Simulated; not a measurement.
# Structure of RbCu₂Br₃

RbCu₂Br₃ in the orthorhombic space group Cmcm, with a = 10.329 Å, b = 13.450 Å and c = 5.244 Å. Cell and atoms were relaxed with PBE.

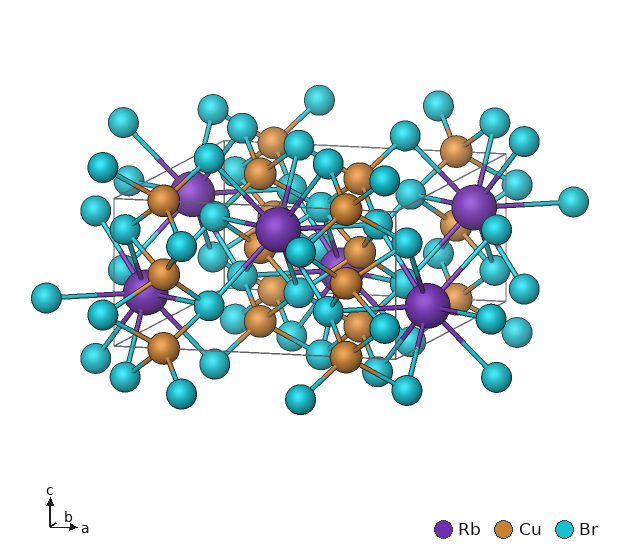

Thin lines mark the conventional cell. Atoms beyond the cell are drawn where they complete the neighbours of those inside.

Around each Rb lie eight Br, 3.60–3.70 Å away. Around each Cu lie four Br, two at 2.43 Å and two at 2.62 Å. Taken together, the bonds run through the whole crystal in three dimensions.

With 4 formula units in a cell of 728.6 Å³ the density is 4.12 g/cm³. The structure is taken as given: this run doesn't tell whether it is the form that the compound takes at room conditions.

Measured cost: 1.7 min on 1 thread of AMD EPYC 9R45 (Zen 5), shared host (cell relaxation, PBE, RbCu2Br3, 12 atoms, k-mesh 4×4×5, cutoff 420 eV).
